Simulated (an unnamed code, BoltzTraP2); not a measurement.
**BN: deformation potentials from strained cells**

Aim: how do the band edges of BN move and split under small strains? The cell was relaxed beforehand at this level; its volume lies 5.5 % under that of the starting entry.

Program: the unnamed code. Level of theory: DFT LDA, scalar-relativistic, plane waves, PAW. Results are calculated unless marked as measured.

## 1. Starting point

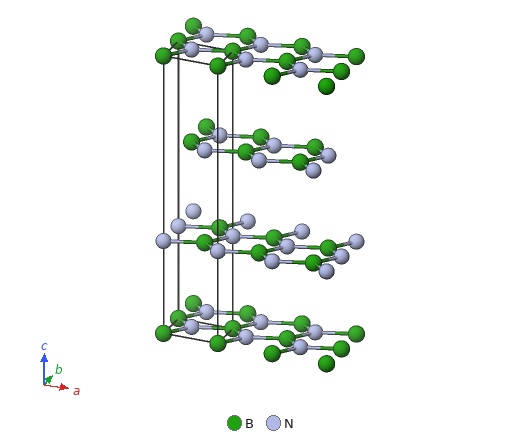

The cell as given, slightly off an axis (boron green, nitrogen light blue). 3×2×1 cells are drawn. This picture shows the conventional cell, with its axes. Bonds to atoms that aren't drawn are left out. Some periodic images of atoms are drawn too.

Structure file:

```cif
data_structure
_symmetry_space_group_name_H-M 'P 1'
_symmetry_Int_Tables_number 1
_cell_length_a 3.5324
_cell_length_b 3.5324
_cell_length_c 3.5324
_cell_angle_alpha 41.250
_cell_angle_beta 41.250
_cell_angle_gamma 41.250
_cell_volume 17.31
loop_
_atom_site_label
_atom_site_type_symbol
_atom_site_fract_x
_atom_site_fract_y
_atom_site_fract_z
_atom_site_occupancy
B1 B 0.00026 0.00026 0.00026 1
N2 N 0.66730 0.66730 0.66730 1
```

## 2. Tight relaxation

The runs that follow take small differences, which need a base closer to rest than an ordinary relaxation gives.

The input, input.yaml:

```yaml
crystal:
  lattice:
    - [1.2442989851, 0.7183961946, 3.2270080147]
    - [-1.2442989851, 0.7183961946, 3.2270080147]
    - [0.0, -1.4367928675, 3.2270079082]
  atoms:
    - { symbol: B, position: [0.0002633663, 0.0002633663, 0.0002633663] }
    - { symbol: "N", position: [0.6673036337, 0.6673036337, 0.6673036337] }
kpoints:
  mp_grid: { grid: [12, 12, 12] }
hamiltonian:
  xc: lda
scf:
  occupations: { method: fixed }
output:
  forces: true
  stress: true
  eigenvalues: true
relax:
  adjacent_minimum: "off"
  f_tol: 0.001
  max_steps: 60
  cell: { stress_tol: 0.01 }
```

The run is started by

```
$ dft run input.yaml --threads 2 --pin off --max-ram 5120MiB --backend cpu --events-out ev --progress --plain --runs-dir out
```

Numbers of over 12 decimals in the logs are rounded to 6 here.

The log of the run:

```text
[...]
--- Relaxed structure (3 steps of the walk, 3 accepted, 2 SCFs on fresh bases) ---
  F+E_penalty+E_count = -526.34807712 eV   max|allowed force component| = 2.547e-5 eV/Å   (the final SCF, on the basis selected at the relaxed cell)
  cell:  # Å, volume = 17.2921 Å³
    - [1.244299, 0.718396, 3.224099]
    - [-1.244299, 0.718396, 3.224099]
    - [0, -1.436792, 3.224099]
  atoms:
    - { symbol: B, position: [0.00025949, 0.00025949, 0.00025949] }
    - { symbol: N, position: [0.667308, 0.667308, 0.667308] }
[key lines of the parts left out:]
SCF converged after 4 iterations
Free energy (F): -526.348077 eV
Fermi energy:    4.861470 eV
P = ⅓ Tr σ = -0.0030 GPa (-0.030 kbar)
```

The job ended after 7.2 s (2 threads of Arm Neoverse V2, shared host; peak memory 0.28 GiB).

Little changed from the start: no atom moved by 0.005 Å and no cell edge by 0.1 %.

Numbers from this step:

* free energy: -526.3481 eV
* pressure: -0.003032 GPa
* energy per atom: -263.1740 eV
* volume per atom: 8.646 Å³
* VBM k: 0, 0.25, -0.3333
* CBM k: 0, -0.5, -0.5
* gap on the ground-state mesh: 4.036 eV
* direct gap on the ground-state mesh: 4.615 eV

## 3. Curvature at the band edges

Central differences along 13 directions give the curvature at each extremum. Two step lengths are used, which the caption names.

The input, input.yaml:

```yaml
crystal:
  lattice:
    - [1.2442985537, 0.7183959456, 3.2240990263]
    - [-1.2442985537, 0.7183959456, 3.2240990263]
    - [0.0, -1.4367923691, 3.2240989198]
  atoms:
    - { symbol: B, position: [0.0002594898, 0.0002594898, 0.0002594898] }
    - { symbol: "N", position: [0.6673075102, 0.6673075102, 0.6673075102] }
kpoints:
  mp_grid: { grid: [12, 12, 12] }
hamiltonian:
  xc: lda
scf:
  occupations: { method: gaussian, width: 0.01 }
  n_extra_bands: 8
output:
  eigenvalues: true
  eigenstates:
    kpoints:
      - [0.0, 0.499969133, -0.499969133]
      - [0.00158429, 0.498384843, -0.499969133]
      - [0.00091469, 0.500883823, -0.501798514]
      - [0.00410505, 0.504074184, -0.495864083]
      - [0.001767046, 0.499495655, -0.501262701]
      - [0.000473479, 0.498202087, -0.498675566]
      - [0.004022971, 0.50175158, -0.497066424]
      - [-0.001782447, 0.495946162, -0.502871842]
      [... 98 more points cut here ...]
checkpoint:
  read: start.run
  write: ck
  compress: false
  write_wavefunctions: false
  write_every: 100000
```

The log of the run:

```text
[...]
Crystal: 2 atoms, lattice volume = 17.292 Å³
Basis set: ecut = 420 eV, 311 PW (Γ), FFT grids on a1−a3, a2−a3, a3
Bands: 12, of which v1, the nominal top of the filled ones, is band 4 counted from 1 (3 counted from 0)
Symmetry: 6 space group operations
[...]
k-points: 189 of 1728 (time reversal used)
[...]
Fermi energy:    6.879561 eV
[...]
--- Band table (eV; the first three rows and the last of 189) ---
  k-point 0: bands = [-12.8529, 0.8372, 3.6011, 3.6011, 10.0269, 16.6090, 16.6090, 18.0868, ... 4 higher]
  k-point 1: bands = [-12.7120, 0.9800, 3.0366, 3.3380, 10.3126, 16.5381, 17.2061, 17.6082, ... 4 higher]
  k-point 2: bands = [-12.2965, 1.3829, 1.6409, 2.7007, 11.0633, 16.2194, 16.5366, 18.8284, ... 4 higher]
  k-point 188: bands = [-12.4671, -1.6613, 3.5740, 3.5740, 15.2834, 16.5086, 16.5086, 17.7228, ... 4 higher]
[key lines of the parts left out:]
SCF converged after 6 iterations
Free energy (F): -526.348077 eV
```

Elapsed: 2.3 s, on 2 threads; peak memory 0.26 GiB; 4.5 s of CPU time.

This step gave:

| Quantity | Value |
| --- | --- |
| gap | 3.957 eV |
| least direct gap at the extrema | 4.686 eV |

Principal masses from central differences at 0.008 and 0.03 1/Å; none where several bands meet, where no mass tensor could be fitted or where the gap at the point is too small for a parabola. Band extrema:

```tsv
band	point	k1	k2	k3	valleys in the zone	degeneracy	E - E_VBM (eV)	direct gap there (eV)	m1 (m_e)	m2 (m_e)	m3 (m_e)	DOS mass of one valley (m_e)	conductivity mass (m_e)	non-parabolicity (1/eV)
conduction	F	0	0.5	-0.5	3	1	3.957	5.331	0.218	0.88	2.57	0.79	0.491	-
valence	(0.03,0.34,-0.27)	0.0287	0.341	-0.273	12	1	0	4.686	0.58	0.614	26	2.1	0.885	-
```

The refined gap is 3.957 eV, 79 meV under the value on the ground-state mesh, which misses an extremum.

## 4. Strained cell: uniform, +0.5 %

Uniform scaling of the cell gives the volume potentials and the stiffness against it.

The cell differs from the one that the last finished run ended in (a 3.530 → 3.547 Å, b 3.530 → 3.547 Å, c 3.530 → 3.547 Å).

The input, input.yaml:

```yaml
crystal:
  lattice:
    - [1.2505200465, 0.7219879253, 3.2402195214]
    - [-1.2505200465, 0.7219879253, 3.2402195214]
    - [0.0, -1.443976331, 3.2402194144]
  atoms:
    - { symbol: B, position: [0.0002594898, 0.0002594898, 0.0002594898] }
    - { symbol: "N", position: [0.6673075102, 0.6673075102, 0.6673075102] }
kpoints:
  mp_grid: { grid: [9, 9, 9] }
hamiltonian:
  xc: lda
scf:
  occupations: { method: gaussian, width: 0.01 }
  n_extra_bands: 6
output:
  forces: true
  stress: true
  eigenvalues: true
  eigenstates:
    kpoints:
      - [0.0, -0.499969133, 0.499969133]
      - [-0.499969133, 0.0, 0.499969133]
      - [-0.499969133, 0.499969133, 0.0]
      - [-0.028653715, -0.341008428, 0.273023569]
      - [-0.028653715, 0.273023569, -0.341008428]
      - [-0.341008428, -0.028653715, 0.273023569]
      - [0.273023569, -0.028653715, -0.341008428]
      - [-0.341008428, 0.273023569, -0.028653715]
      - [0.273023569, -0.341008428, -0.028653715]
  write_potential: true
  volumetric_format: npy
relax:
  adjacent_minimum: "off"
  f_tol: 0.002
  max_steps: 30
```

The log of the run:

```text
[...]
0.000000      -0.000000      -0.149085
  P = ⅓ Tr σ = -3.7662 GPa (-37.662 kbar)
--- Band table (eV; the first three rows and the last of 85) ---
[...]
--- Relaxed structure (2 steps of the walk, 2 accepted, 0 SCFs on fresh bases) ---
  F+E_penalty+E_count = -526.34502508 eV   max|allowed force component| = 1.655e-3 eV/Å
  atoms:
    - { symbol: B, position: [0.00025949, 0.00025949, 0.00025949] }
    - { symbol: N, position: [0.667308, 0.667308, 0.667308] }
[key lines of the parts left out:]
SCF converged after 2 iterations
Free energy (F): -526.345025 eV
Fermi energy:    6.772533 eV
```

Elapsed: 1.6 s, on 2 threads; peak memory 0.25 GiB; 3.1 s of CPU time.

Hardly anything moved in the relaxation; the energy changed by under 0.2 meV an atom.

From the run's Fermi level; bands 1 to 4 are filled. Levels at the listed points:

```tsv
k1	k2	k3	band 2 (eV)	band 3 (eV)	band 4 (eV)	band 5 (eV)	band 6 (eV)	band 7 (eV)
0	-0.5	0.5	-10.8	-6.208	-3.328	1.965	7.84	12.15
-0.5	0	0.5	-10.8	-6.208	-3.328	1.965	7.84	12.15
-0.5	0.5	0	-10.8	-6.208	-3.328	1.965	7.84	12.15
-0.0287	-0.341	0.273	-10.08	-8.847	-1.978	2.671	9.937	10.91
-0.0287	0.273	-0.341	-10.08	-8.847	-1.978	2.671	9.937	10.91
-0.341	-0.0287	0.273	-10.08	-8.847	-1.978	2.671	9.937	10.91
0.273	-0.0287	-0.341	-10.08	-8.847	-1.978	2.671	9.937	10.91
-0.341	0.273	-0.0287	-10.08	-8.847	-1.978	2.671	9.937	10.91
0.273	-0.341	-0.0287	-10.08	-8.847	-1.978	2.671	9.937	10.91
```

The pressure is -3.77 GPa.

## 5. Strained cell: uniform, -0.5 %

The opposite sign, so that central differences cancel the even orders.

The cell differs from the one that the last finished run ended in (a 3.547 → 3.512 Å, b 3.547 → 3.512 Å, c 3.547 → 3.512 Å).

input.yaml, as its differences from that of step 4:

```diff
@@ -2,5 +2,5 @@
   lattice:
-    - [1.2505200465, 0.7219879253, 3.2402195214]
-    - [-1.2505200465, 0.7219879253, 3.2402195214]
-    - [0.0, -1.443976331, 3.2402194144]
+    - [1.2380770609, 0.7148039659, 3.2079785311]
+    - [-1.2380770609, 0.7148039659, 3.2079785311]
+    - [0.0, -1.4296084073, 3.2079784252]
   atoms:
```

The log of the run:

```text
[...]
Crystal: 2 atoms, lattice volume = 17.034 Å³
Basis set: ecut = 420 eV, 311 PW (Γ), FFT grids on a1−a2, a2, −a2+a3
Bands: 10, of which v1, the nominal top of the filled ones, is band 4 counted from 1 (3 counted from 0)
Symmetry: 6 space group operations
[...]
k-points: 85 of 729 (time reversal used)
[...]
-0.000000       0.000000       0.157207
  P = ⅓ Tr σ = 3.9875 GPa (39.875 kbar)
--- Band table (eV; the first three rows and the last of 85) ---
[...]
--- Relaxed structure (1 steps of the walk, 1 accepted, 0 SCFs on fresh bases) ---
  F+E_penalty+E_count = -526.34495207 eV   max|allowed force component| = 1.599e-3 eV/Å
  atoms:
    - { symbol: B, position: [0.0002594898, 0.0002594898, 0.0002594898] }
    - { symbol: N, position: [0.6673075102, 0.6673075102, 0.667308] }
[key lines of the parts left out:]
SCF converged after 6 iterations
Free energy (F): -526.344952 eV
Fermi energy:    7.081350 eV
```

Run time: 1.1 s. Hardware: 2 threads; peak memory 0.24 GiB; 2 s of CPU time.

No atom moved by 0.005 Å in the relaxation.

From the run's Fermi level; bands 1 to 4 are filled. Levels at the listed points:

```tsv
k1	k2	k3	band 2 (eV)	band 3 (eV)	band 4 (eV)	band 5 (eV)	band 6 (eV)	band 7 (eV)
0	-0.5	0.5	-10.93	-6.272	-3.391	1.978	8.136	12.37
-0.5	0	0.5	-10.93	-6.272	-3.391	1.978	8.136	12.37
-0.5	0.5	0	-10.93	-6.272	-3.391	1.978	8.136	12.37
-0.0287	-0.341	0.273	-10.25	-8.909	-1.992	2.731	10.08	11.06
-0.0287	0.273	-0.341	-10.25	-8.909	-1.992	2.731	10.08	11.06
-0.341	-0.0287	0.273	-10.25	-8.909	-1.992	2.731	10.08	11.06
0.273	-0.0287	-0.341	-10.25	-8.909	-1.992	2.731	10.08	11.06
-0.341	0.273	-0.0287	-10.25	-8.909	-1.992	2.731	10.08	11.06
0.273	-0.341	-0.0287	-10.25	-8.909	-1.992	2.731	10.08	11.06
```

The pressure is 3.99 GPa.

## 6. Strained cell: along x, +0.5 %

A stretch along x gives the potentials and stresses for that axis.

input.yaml, as its differences from that of step 5:

```diff
@@ -2,5 +2,5 @@
   lattice:
-    - [1.2380770609, 0.7148039659, 3.2079785311]
-    - [-1.2380770609, 0.7148039659, 3.2079785311]
-    - [0.0, -1.4296084073, 3.2079784252]
+    - [1.2505200465, 0.7183959456, 3.2240990263]
+    - [-1.2505200465, 0.7183959456, 3.2240990263]
+    - [0.0, -1.4367923691, 3.2240989198]
   atoms:
```

The log of the run:

```text
[...]
Crystal: 2 atoms, lattice volume = 17.379 Å³
Basis set: ecut = 420 eV, 327 PW (Γ), FFT grids on a1−a2, a2, −a2+a3
Bands: 10, of which v1, the nominal top of the filled ones, is band 4 counted from 1 (3 counted from 0)
Symmetry: 2 space group operations
[...]
k-points: 205 of 729 (time reversal used)
[...]
-0.000000      -0.019345      -0.010469
  P = ⅓ Tr σ = -1.8916 GPa (-18.916 kbar)
--- Band table (eV; the first three rows and the last of 205) ---
[...]
--- Relaxed structure (4 steps of the walk, 4 accepted, 0 SCFs on fresh bases) ---
  F+E_penalty+E_count = -526.34682782 eV   max|allowed force component| = 1.811e-4 eV/Å
  atoms:
    - { symbol: B, position: [0.000436379, 0.000436379, -0.000100659] }
    - { symbol: N, position: [0.667131, 0.667131, 0.667668] }
[key lines of the parts left out:]
SCF converged after 2 iterations
Free energy (F): -526.346828 eV
Fermi energy:    6.870256 eV
```

It took 6.5 s on 2 threads; peak memory 0.3 GiB.

No atom moved by 0.005 Å in the relaxation.

From the run's Fermi level; bands 1 to 4 are filled. Levels at the listed points:

```tsv
k1	k2	k3	band 2 (eV)	band 3 (eV)	band 4 (eV)	band 5 (eV)	band 6 (eV)	band 7 (eV)
0	-0.5	0.5	-10.83	-6.188	-3.356	1.956	7.969	12.23
-0.5	0	0.5	-10.83	-6.188	-3.356	1.956	7.969	12.23
-0.5	0.5	0	-10.81	-6.277	-3.317	1.995	7.812	12.23
-0.0287	-0.341	0.273	-10.12	-8.856	-1.974	2.691	9.985	10.97
-0.0287	0.273	-0.341	-10.12	-8.862	-1.974	2.69	9.988	10.98
-0.341	-0.0287	0.273	-10.12	-8.856	-1.974	2.691	9.985	10.97
0.273	-0.0287	-0.341	-10.12	-8.862	-1.974	2.69	9.988	10.98
-0.341	0.273	-0.0287	-10.11	-8.849	-1.977	2.695	9.97	10.95
0.273	-0.341	-0.0287	-10.11	-8.849	-1.977	2.695	9.97	10.95
```

## 7. Strained cell: along x, -0.5 %

The same strain reversed: the difference of the two runs gives the linear term.

input.yaml, as its differences from that of step 6:

```diff
@@ -2,4 +2,4 @@
   lattice:
-    - [1.2505200465, 0.7183959456, 3.2240990263]
-    - [-1.2505200465, 0.7183959456, 3.2240990263]
+    - [1.2380770609, 0.7183959456, 3.2240990263]
+    - [-1.2380770609, 0.7183959456, 3.2240990263]
     - [0.0, -1.4367923691, 3.2240989198]
```

The log of the run:

```text
[...]
Crystal: 2 atoms, lattice volume = 17.206 Å³
Basis set: ecut = 420 eV, 311 PW (Γ), FFT grids on a1−a2, a2, −a2+a3
Bands: 10, of which v1, the nominal top of the filled ones, is band 4 counted from 1 (3 counted from 0)
Symmetry: 2 space group operations
[...]
k-points: 205 of 729 (time reversal used)
[...]
0.000000       0.019395      -0.002324
  P = ⅓ Tr σ = 1.9327 GPa (19.327 kbar)
--- Band table (eV; the first three rows and the last of 205) ---
[...]
--- Relaxed structure (4 steps of the walk, 4 accepted, 0 SCFs on fresh bases) ---
  F+E_penalty+E_count = -526.34679351 eV   max|allowed force component| = 2.241e-4 eV/Å
  atoms:
    - { symbol: B, position: [7.505688790874975e-5, 7.505688790874975e-5, 0.000636342] }
    - { symbol: N, position: [0.667492, 0.667492, 0.666931] }
[key lines of the parts left out:]
SCF converged after 2 iterations
Free energy (F): -526.346794 eV
Fermi energy:    6.969082 eV
```

It took 6.5 s on 2 threads; peak memory 0.3 GiB.

No atom moved by 0.005 Å in the relaxation.

From the run's Fermi level; bands 1 to 4 are filled. Levels at the listed points:

```tsv
k1	k2	k3	band 2 (eV)	band 3 (eV)	band 4 (eV)	band 5 (eV)	band 6 (eV)	band 7 (eV)
0	-0.5	0.5	-10.88	-6.278	-3.35	2.001	8.017	12.3
-0.5	0	0.5	-10.88	-6.278	-3.35	2.001	8.017	12.3
-0.5	0.5	0	-10.91	-6.187	-3.39	1.96	8.177	12.3
-0.0287	-0.341	0.273	-10.2	-8.887	-1.985	2.724	10.04	11.01
-0.0287	0.273	-0.341	-10.2	-8.882	-1.984	2.725	10.04	11.01
-0.341	-0.0287	0.273	-10.2	-8.887	-1.985	2.724	10.04	11.01
0.273	-0.0287	-0.341	-10.2	-8.882	-1.984	2.725	10.04	11.01
-0.341	0.273	-0.0287	-10.2	-8.895	-1.981	2.719	10.06	11.04
0.273	-0.341	-0.0287	-10.2	-8.895	-1.981	2.719	10.06	11.04
```

(Part 1 of 2 ends here.)

[Launcher and loader lines and one remark on files are left out of these logs.]

[Logs are printed without paths, hosts, clocks, repeated set-up lines and the standing remarks that a program may print on its own settings, such as how far it seeks lower states.]

[Hosts, paths, dates, database ids (printed as entryN), source tags and the programs' standing remarks are cut or masked in the printed files.]
